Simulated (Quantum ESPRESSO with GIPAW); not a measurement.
## Ge3N4: NMR parameters from first principles

Wanted: NMR shieldings for each site of Ge3N4.

Main program and level: Quantum ESPRESSO with GIPAW 8.0dev (patched build); DFT, PBEsol, plane-wave PAW (pslibrary 1.0.0 recipes), scalar-relativistic, GIPAW; a patched development version of the program.

## Step 1: Set-up

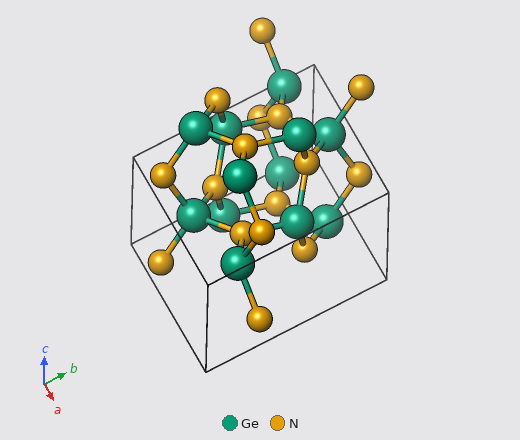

The cell as given, slightly off an axis (germanium teal, nitrogen orange). 1×1×2 cells are drawn.

The cell is a computed entry of the Materials Project; it need not be the form that is stable at ambient conditions.

This structure had its atoms relaxed beforehand (DFT, PBEsol, plane-wave PAW (pslibrary 1.0.0 recipes), Quantum ESPRESSO with GIPAW), starting from the database entry, since shieldings follow bond lengths closely.

## Step 2: Ground state

The shielding is a linear response of the occupied states, which this run provides. It is converged far beyond what an energy needs, since the response uses the wavefunctions themselves. No empty states are asked for: the response is solved without them. The mesh has a spacing of 0.23 Å⁻¹ at most. The PAW files were made with ld1.x from the pslibrary 1.0.0 recipes, with GIPAW reconstruction switched on.

File scf.in:

```
&control
  calculation = 'scf'
  prefix = 'x'
  outdir = './tmp/'
  pseudo_dir = './'
/
&system
  ibrav = 0
  nat = 14
  ntyp = 2
  ecutwfc = 55
  ecutrho = 340
  nbnd = 62
/
&electrons
  conv_thr = 1.0d-10
  mixing_beta = 0.7
  electron_maxstep = 100
/
ATOMIC_SPECIES
  Ge 72.630 Ge.pbesol-dn-kjpaw_psl.1.0.0-gipaw.UPF
  N 14.007 N.pbesol-n-kjpaw_psl.1.0.0-gipaw.UPF
CELL_PARAMETERS angstrom
  8.05093149 0.00000000 0.00000000
  -4.02546574 6.97231119 0.00000000
  0.00000000 0.00000000 3.08352139
ATOMIC_POSITIONS crystal
  Ge 0.16904470 0.76238518 0.25000000
  Ge 0.40665952 0.16904470 0.75000000
  Ge 0.76238518 0.59334048 0.75000000
  Ge 0.23761482 0.40665952 0.25000000
  Ge 0.59334048 0.83095530 0.25000000
  Ge 0.83095530 0.23761482 0.75000000
  N 0.30515669 0.33051589 0.75000000
  N 0.33051589 0.02535920 0.25000000
  N 0.02535920 0.69484331 0.75000000
  N 0.97464080 0.30515669 0.25000000
  N 0.69484331 0.66948411 0.25000000
  N 0.66948411 0.97464080 0.75000000
  N 0.33333333 0.66666667 0.25000000
  N 0.66666667 0.33333333 0.75000000
K_POINTS automatic
  4 4 9 1 1 1
```

Run with:

```bash
mpirun -np 8 pw.x -nk 8 -in scf.in > scf.out
```

Log:

```text
[...]
as large as its charge; the limit is 4.5
     Functions over the limit replaced by smooth ones with the moment of the charge, as mend_augmentation asks: 2
     This moves results (see INPUT_PW). Waves and levels in the save fit builds from 8.0dev_s219 on
     using ibrav=0 with symmetry is DISCOURAGED, use correct ibrav instead

     bravais-lattice index     =            0
     lattice parameter (alat)  =      15.2141  a.u.
     unit-cell volume          =    1168.0635 (a.u.)^3
     number of atoms/cell      =           14
     number of atomic types    =            2
     number of electrons       =       124.00
     number of Kohn-Sham states=           62
     kinetic-energy cutoff     =      55.0000  Ry
     charge density cutoff     =     340.0000  Ry
     scf convergence threshold =      1.0E-10
     mixing beta               =       0.7000
     number of iterations used =            8  plain     mixing
     Exchange-correlation= SLA-PW-PSX-PSC
                           (   1   4  10   8   0   0   0)
[...]
Ge               14.00    72.63000     Ge( 1.00)
     N                 5.00    14.00700     N ( 1.00)

     12 Sym. Ops., with inversion, found ( 6 have fractional translation)
[...]
number of k points=    40
[...]
Dense  grid:   123587 G-vectors     FFT dimensions: (  90,  90,  36)

     Smooth grid:    64371 G-vectors     FFT dimensions: (  72,  72,  30)

     Check: negative core charge=   -0.000005

     Initial potential from superposition of free atoms

     starting charge     123.9957, renormalised to     124.0000
     Starting wfcs are   86 randomized atomic wfcs

     Self-consistent Calculation

     iteration #  1     ecut=    55.00 Ry     beta= 0.70
     Davidson diagonalization with overlap
     ethr =  1.00E-02,  avg # of iterations =  2.0

     total energy              =   -2095.89235751 Ry
     estimated scf accuracy    <       3.85476477 Ry

     iteration #  2     ecut=    55.00 Ry     beta= 0.70
     Davidson diagonalization with overlap
     ethr =  3.11E-03,  avg # of iterations =  3.0

     total energy              =   -2097.10311895 Ry
     estimated scf accuracy    <       3.03578175 Ry

     iteration #  3     ecut=    55.00 Ry     beta= 0.70
     Davidson diagonalization with overlap
     ethr =  2.45E-03,  avg # of iterations =  2.0

     total energy              =   -2097.60148181 Ry
     estimated scf accuracy    <       0.03002440 Ry

[...]
total energy              =   -2097.62070827 Ry
[...]
iteration # 11     ecut=    55.00 Ry     beta= 0.70
     Davidson diagonalization with overlap
     ethr =  9.55E-11,  avg # of iterations =  2.0

     total energy              =   -2097.62070827 Ry
     estimated scf accuracy    <       0.00000001 Ry

     iteration # 12     ecut=    55.00 Ry     beta= 0.70
     Davidson diagonalization with overlap
     ethr =  1.02E-11,  avg # of iterations =  2.9

     End of self-consistent calculation
     [one-electron energies left out]

!    total energy              =   -2097.62070828 Ry
     total all-electron energy =    -26042.749015 Ry
     estimated scf accuracy    <          9.1E-11 Ry

     The total energy is the sum of the following terms:
     one-electron contribution =    -890.53438772 Ry
     hartree contribution      =     539.19017934 Ry
     xc contribution           =    -279.52726577 Ry
     ewald contribution        =    -721.46916651 Ry
     one-center paw contrib.   =    -745.28006761 Ry

     convergence has been achieved in  12 iterations
[...]
JOB DONE.
```

Run time: 94 s. Hardware: 8 MPI ranks of Arm Neoverse V1, shared host; peak memory 1.9 GiB; 13 min of CPU time.

It converged in 12 cycles to an estimated accuracy of 9e-11 Ry, on 40 irreducible k-points.

## Step 3: GIPAW: job nmr

The job finds the current that a weak uniform field induces (applied as a long wave, q_gipaw) and the field that this current makes at each nucleus. On atoms with p or d valence electrons much of the paramagnetic part arises close to the nucleus, where the PAW partial waves rebuild the true states. pawproj makes the reconstruction use the PAW data sets' own projectors.

File nmr.in:

```
&inputgipaw
  job = 'nmr'
  prefix = 'x'
  tmp_dir = './tmp/'
  restart_mode = 'from_scratch'
  verbosity = 'low'
  q_gipaw = 0.01
  spline_ps = .true.
  conv_threshold = 1.0d-11
  use_nmr_macroscopic_shape = .false.
  pawproj(1) = .true.
  pawproj(2) = .true.
/
```

Run with:

```bash
mpirun -np 8 gipaw.x -in nmr.in > nmr.out
```

Log:

```text
[banner, memory and clock lines left out]
[a note of our patched build left out]

     Parallelizing q-star over 1 images

     IMPORTANT: XC functional enforced from input :
     Exchange-correlation= PBESOL
                           (   1   4  10   8   0   0   0)
     Any further DFT definition will be discarded
     Please, verify this is what you really want

     In N.pbesol-n-kjpaw_psl.1.0.0-gipaw.UPF the largest augmentation function (projectors 1 and 4, L = 1) is 9.4 times
     as large as its charge; the limit is 4.5
     Functions over the limit replaced by smooth ones with the moment of the charge, as in the saved run: 2

     Check: negative core charge=   -0.000005
[...]
WARNING: some symmetry operations do not permute x, y and z, so the susceptibility and the shape term are
     wrong: all shieldings move alike (in wurtzite BN nosym gave 13 and 6 ppm more at 3 and 6 points an axis).
     Run pw.x with nosym, and raise the mesh until the susceptibility stays

     alpha_pv=     48.9955 eV

     spline_ps is .false., expect some extrapolation errors

     q-space interpolation up to    66.00 Rydberg

     GIPAW job: nmr
     NMR macroscopic correction: no
[...]
Computing the magnetic susceptibility     isolve=0    ethr=  0.1000E-10
     Starting from scratch
     k-point #    1 of    40      pool #  1    cpu time:       1.3
[...]
End of magnetic susceptibility calculation

     f-sum rule (1st term):
           -76.7303          0.0001          0.0000
            -0.0001        -76.7304          0.0000
             0.0000         -0.0000        -76.7350

     f-sum rule (2nd term):
            -0.8742         -0.0001          0.0000
             0.0001         -0.8742          0.0000
             0.0000          0.0000         -0.8481

     f-sum rule (should be   -77.6044):
           -77.6046         -0.0000          0.0000
             0.0000        -77.6046          0.0000
             0.0000         -0.0000        -77.5831

[... susceptibilities left out ...]
     Contributions to the NMR chemical shifts: -------------------------------

     Macroscopic shape contribution in ppm:                    0.00
             0.0000          0.0000          0.0000
             0.0000          0.0000          0.0000
             0.0000          0.0000          0.0000

     Core contribution in ppm:

     Atom  1  Ge  pos: ( -0.212148  0.660245  0.095750)  core sigma:        2450.56
     Atom  2  Ge  pos: (  0.322137  0.146397  0.287251)  core sigma:        2450.56
     Atom  3  Ge  pos: (  0.465715  0.513848  0.287251)  core sigma:        2450.56
     Atom  4  Ge  pos: (  0.034285  0.352177  0.095750)  core sigma:        2450.56
     Atom  5  Ge  pos: (  0.177863  0.719628  0.095750)  core sigma:        2450.56
     Atom  6  Ge  pos: (  0.712148  0.205780  0.287251)  core sigma:        2450.56
     Atom  7  N   pos: (  0.139899  0.286235  0.287251)  core sigma:         235.22
     Atom  8  N   pos: (  0.317836  0.021962  0.095750)  core sigma:         235.22
     Atom  9  N   pos: ( -0.322062  0.601752  0.287251)  core sigma:         235.22
     Atom 10  N   pos: (  0.822062  0.264273  0.095750)  core sigma:         235.22
     Atom 11  N   pos: (  0.360101  0.579790  0.095750)  core sigma:         235.22
     Atom 12  N   pos: (  0.182164  0.844064  0.287251)  core sigma:         235.22
     Atom 13  N   pos: ( -0.000000  0.577350  0.095750)  core sigma:         235.22
     Atom 14  N   pos: (  0.500000  0.288675  0.287251)  core sigma:         235.22

     Bare contribution in ppm:

     Atom  1  Ge  pos: ( -0.212148  0.660245  0.095750)  bare sigma:          23.71
[...]
Atom  2  Ge  pos: (  0.322137  0.146397  0.287251)  bare sigma:          23.71
[...]
Atom  3  Ge  pos: (  0.465715  0.513848  0.287251)  bare sigma:          23.71
[...]
Atom  4  Ge  pos: (  0.034285  0.352177  0.095750)  bare sigma:          23.71
[...]
Atom  5  Ge  pos: (  0.177863  0.719628  0.095750)  bare sigma:          23.71
[...]
Atom  6  Ge  pos: (  0.712148  0.205780  0.287251)  bare sigma:          23.71
[...]
Atom  7  N   pos: (  0.139899  0.286235  0.287251)  bare sigma:           1.84
[...]
Atom  8  N   pos: (  0.317836  0.021962  0.095750)  bare sigma:           1.84
[...]
Atom  9  N   pos: ( -0.322062  0.601752  0.287251)  bare sigma:           1.84
[...]
Atom 10  N   pos: (  0.822062  0.264273  0.095750)  bare sigma:           1.84
[...]
Atom 11  N   pos: (  0.360101  0.579790  0.095750)  bare sigma:           1.84
[...]
Atom 12  N   pos: (  0.182164  0.844064  0.287251)  bare sigma:           1.84
[...]
Atom 13  N   pos: ( -0.000000  0.577350  0.095750)  bare sigma:         -10.83
[...]
Atom 14  N   pos: (  0.500000  0.288675  0.287251)  bare sigma:         -10.83
[...]
Diamagnetic contribution in ppm:

     Atom  1  Ge  pos: ( -0.212148  0.660245  0.095750)  dia sigma:         282.53
[...]
Atom  7  N   pos: (  0.139899  0.286235  0.287251)  para sigma:         -77.61
[...]
Atom  8  N   pos: (  0.317836  0.021962  0.095750)  para sigma:         -77.61
[...]
Atom  9  N   pos: ( -0.322062  0.601752  0.287251)  para sigma:         -77.61
[...]
Atom 10  N   pos: (  0.822062  0.264273  0.095750)  para sigma:         -77.61
[...]
Atom 11  N   pos: (  0.360101  0.579790  0.095750)  para sigma:         -77.61
[...]
Atom 12  N   pos: (  0.182164  0.844064  0.287251)  para sigma:         -77.61
[...]
Atom 13  N   pos: ( -0.000000  0.577350  0.095750)  para sigma:         -95.37
[...]
Atom 14  N   pos: (  0.500000  0.288675  0.287251)  para sigma:         -95.37
[...]
Paramagnetic US occ-occ contribution in ppm:

     Atom  1  Ge  pos: ( -0.212148  0.660245  0.095750)  para_oo sigma:         -10.37
[...]
Atom  2  Ge  pos: (  0.322137  0.146397  0.287251)  para_oo sigma:         -10.37
[...]
Atom  3  Ge  pos: (  0.465715  0.513848  0.287251)  para_oo sigma:         -10.37
[...]
Atom  4  Ge  pos: (  0.034285  0.352177  0.095750)  para_oo sigma:         -10.37
[...]
Atom  5  Ge  pos: (  0.177863  0.719628  0.095750)  para_oo sigma:         -10.37
[...]
Atom  6  Ge  pos: (  0.712148  0.205780  0.287251)  para_oo sigma:         -10.37
[...]
Atom  7  N   pos: (  0.139899  0.286235  0.287251)  para_oo sigma:          -0.90
[...]
Atom  8  N   pos: (  0.317836  0.021962  0.095750)  para_oo sigma:          -0.90
[...]
Atom  9  N   pos: ( -0.322062  0.601752  0.287251)  para_oo sigma:          -0.90
[...]
Atom 10  N   pos: (  0.822062  0.264273  0.095750)  para_oo sigma:          -0.90
[...]
Atom 11  N   pos: (  0.360101  0.579790  0.095750)  para_oo sigma:          -0.90
[...]
Atom 12  N   pos: (  0.182164  0.844064  0.287251)  para_oo sigma:          -0.90
[...]
Atom 13  N   pos: ( -0.000000  0.577350  0.095750)  para_oo sigma:          -0.87
[...]
Atom 14  N   pos: (  0.500000  0.288675  0.287251)  para_oo sigma:          -0.87
[...]
Paramagnetic US L_R Q_R contribution in ppm:

     Atom  1  Ge  pos: ( -0.212148  0.660245  0.095750)  para_lq sigma:       -1213.56
[...]
Atom  2  Ge  pos: (  0.322137  0.146397  0.287251)  para_lq sigma:       -1213.56
[...]
Atom  3  Ge  pos: (  0.465715  0.513848  0.287251)  para_lq sigma:       -1213.56
[...]
Atom  4  Ge  pos: (  0.034285  0.352177  0.095750)  para_lq sigma:       -1213.56
[...]
Atom  5  Ge  pos: (  0.177863  0.719628  0.095750)  para_lq sigma:       -1213.56
[...]
Atom  6  Ge  pos: (  0.712148  0.205780  0.287251)  para_lq sigma:       -1213.56
[...]
Atom  7  N   pos: (  0.139899  0.286235  0.287251)  para_lq sigma:         -53.55
[...]
Atom  8  N   pos: (  0.317836  0.021962  0.095750)  para_lq sigma:         -53.55
[...]
Atom  9  N   pos: ( -0.322062  0.601752  0.287251)  para_lq sigma:         -53.55
[...]
Atom 10  N   pos: (  0.822062  0.264273  0.095750)  para_lq sigma:         -53.55
[...]
Atom 11  N   pos: (  0.360101  0.579790  0.095750)  para_lq sigma:         -53.55
[...]
Atom 12  N   pos: (  0.182164  0.844064  0.287251)  para_lq sigma:         -53.55
[...]
Atom 13  N   pos: ( -0.000000  0.577350  0.095750)  para_lq sigma:         -53.78
[...]
Atom 14  N   pos: (  0.500000  0.288675  0.287251)  para_lq sigma:         -53.78
[...]
Total NMR chemical shifts in ppm: ---------------------------------------
     (adopting the Simpson convention for anisotropy and asymmetry)-----------

     Atom  1  Ge  pos: ( -0.212148  0.660245  0.095750)  Total sigma:        1241.73
          1242.1329         -2.6893          0.0000
           -37.4782       1207.8869          0.0000
             0.0000         -0.0000       1275.1814

     Ge      1    anisotropy:    -64.67    eta:    0.5515
[...]
Atom  2  Ge  pos: (  0.322137  0.146397  0.287251)  Total sigma:        1241.73
[... its tensor is left out ...]
     Atom  3  Ge  pos: (  0.465715  0.513848  0.287251)  Total sigma:        1241.73
[... its tensor is left out ...]
     Atom  4  Ge  pos: (  0.034285  0.352177  0.095750)  Total sigma:        1241.73
[... its tensor is left out ...]
     Atom  5  Ge  pos: (  0.177863  0.719628  0.095750)  Total sigma:        1241.73
[... its tensor is left out ...]
     Atom  6  Ge  pos: (  0.712148  0.205780  0.287251)  Total sigma:        1241.73
[... its tensor is left out ...]
     Atom  7  N   pos: (  0.139899  0.286235  0.287251)  Total sigma:         111.74
           110.8807         10.2564         -0.0000
             5.1138        122.0981         -0.0000
            -0.0000         -0.0000        102.2457

     N       7    anisotropy:     21.39    eta:    0.3316
[...]
Atom  8  N   pos: (  0.317836  0.021962  0.095750)  Total sigma:         111.74
[... its tensor is left out ...]
     Atom  9  N   pos: ( -0.322062  0.601752  0.287251)  Total sigma:         111.74
[... its tensor is left out ...]
     Atom 10  N   pos: (  0.822062  0.264273  0.095750)  Total sigma:         111.74
[... its tensor is left out ...]
     Atom 11  N   pos: (  0.360101  0.579790  0.095750)  Total sigma:         111.74
[... its tensor is left out ...]
     Atom 12  N   pos: (  0.182164  0.844064  0.287251)  Total sigma:         111.74
[... its tensor is left out ...]
     Atom 13  N   pos: ( -0.000000  0.577350  0.095750)  Total sigma:          81.13
            75.1464         -9.0321          0.0000
             9.0321         75.1464         -0.0000
             0.0000         -0.0000         93.0974

     N      13    anisotropy:     17.95    eta:    0.0000
[...]
Atom 14  N   pos: (  0.500000  0.288675  0.287251)  Total sigma:          81.13
[... its tensor is left out ...]
```

It took 40 min on 8 MPI ranks; peak memory 1 GiB.

The f-sum rule is met to 0.021 of 77.6 (0.03 %). Converged shieldings require that this miss be small, but a small miss does not prove them. gipaw.x warns that with these symmetry operations the susceptibility and the shape term are unreliable; the other terms are not touched. This build smooths some augmentation functions of the files as it reads them, which, it says, moves results; by how much was not measured here.

From the symmetric part of each tensor, with principal values σ11 ≤ σ22 ≤ σ33: σ_iso is their mean, the span is σ33 − σ11 and the skew 3(σ_iso − σ22)/span. (gipaw.x prints an anisotropy in another convention.)

| site | atom no. | atoms in cell | σ_iso (ppm) | span (ppm) | skew |
| --- | --- | --- | --- | --- | --- |
| Ge | 1 | 6 | 1242 | 77 | -0.38 |
| N(1) | 7 | 6 | 111.7 | 23.8 | 0.60 |
| N(2) | 13 | 2 | 81.1 | 18.0 | 1.00 |

The macroscopic shape term is switched off. For a spherical sample the valence susceptibility of this run would add about 9 ppm to every site, a rough estimate, since the susceptibility converges slowly and lacks part of the PAW terms, above all in hexagonal and trigonal cells. Differences within the crystal don't depend on it, but shieldings of different compounds can't be compared to better than a few ppm without it.

An axis of order three or more runs through N(2), so two principal values coincide and the skew is ±1. In this run the largest span is that of Ge (site symmetry m), with principal values 1199, 1251 and 1275 ppm.

73Ge also has a quadrupolar coupling here. It is not given: on PAW files the efg job of this gipaw.x leaves out the augmentation charge of neighbouring atoms and can miss by tens of per cent.

## Step 4: Sites, surroundings and shifts

Covalently bonded atoms count as neighbours within 1.18 times the sum of their radii. Otherwise a cation's neighbours lie within 1.2 times its shortest bond (1.3 for large cations, each anion's radius taken off where they differ), and an anion's are the cations that count it.

| site | atom no. | atoms in cell | surroundings | bonds (Å) | σ_iso (ppm) |
| --- | --- | --- | --- | --- | --- |
| Ge | 1 | 6 | GeN4 | 1.83 to 1.85 | 1242 |
| N(1) | 7 | 6 | bound to Ge3 | 1.84 to 1.85 | 111.7 |
| N(2) | 13 | 2 | bound to Ge3 | 1.834 | 81.1 |

The 2 N sites spread over 30.6 ppm in shielding, from N(2) (least shielded) to N(1).

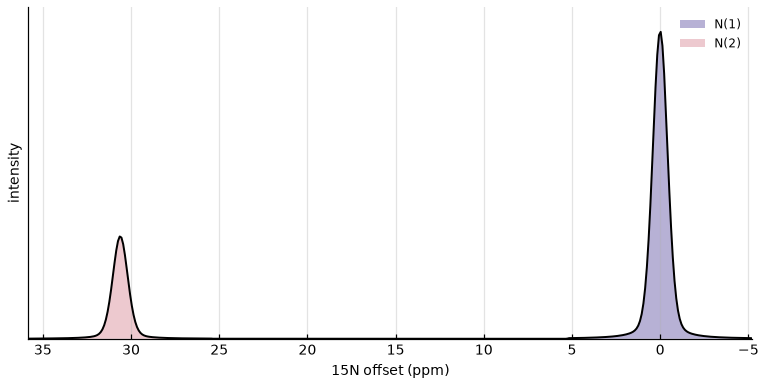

Simulated spectrum: 15N MAS at 60 kHz, 7.05 T (30.4 MHz), lines broadened by 1 ppm; the axis counts ppm from the isotropic position of N(1), as −Δσ; rigid lattice, with dipolar and J couplings left out. Lines over 1.5 % of the strongest (ppm: area): 30.6: 0.33, 0.0: 1.00.

At this broadening the 2 isotropic lines are resolved.

## Step 5: Other settings and structures

Each row names what was changed: another functional shows how far the paramagnetic term hangs on the exchange-correlation form.

Changes of σ_iso (ppm) against the run above (PBEsol, cutoffs 55 and 340 Ry, mesh 4×4×9, 5.5 h). Times are CPU times of pw.x and gipaw.x together, on 8 MPI ranks of Arm Neoverse V1, shared host; on a shared host they are rough.

| run | CPU time | f-sum miss | Ge | N(1) | N(2) |
| --- | --- | --- | --- | --- | --- |
| PBE | 5.4 h | 0.020 | +15.0 | +4.0 | +5.0 |

## Step 6: Results

```
15N shielding without shape term  : 81.1, 111.7 ppm
73Ge shielding without shape term : 1242 ppm
```

**Reading.** 15N has 2 sites, in the ratio 1:3: N(2) (bound to Ge3) at a shielding of 81.1 and N(1) (bound to Ge3) at a shielding of 111.7 ppm, shape term left out. A shift needs a reference, δ = σ_ref − σ, fixed on measured compounds; for 15N of this kind at this level too few were at hand, or they scattered too widely about a line, so none is given. A finer mesh and a higher cutoff were not carried through on these files. The largest change with the functional is 15.0 ppm in absolute shielding; part of that drops out once each functional has its own reference line. This build of gipaw.x prints that it is not audited and that its numbers are no references by themselves. It also reports spline_ps as false although the input sets it; why was not traced.

[Banner, clock, file and message-heading lines were taken out of the pw.x and gipaw.x logs.]

[Logs are printed without paths, hosts, clocks, repeated set-up lines and the standing remarks that a program may print on its own settings, such as how far it seeks lower states.]

[Hosts, paths, dates, database ids (printed as entryN), source tags and the programs' standing remarks are cut or masked in the printed files.]

[Where no reference line passes its bar on scatter, no shift is given, so a measured shift of this compound may stand uncompared.]
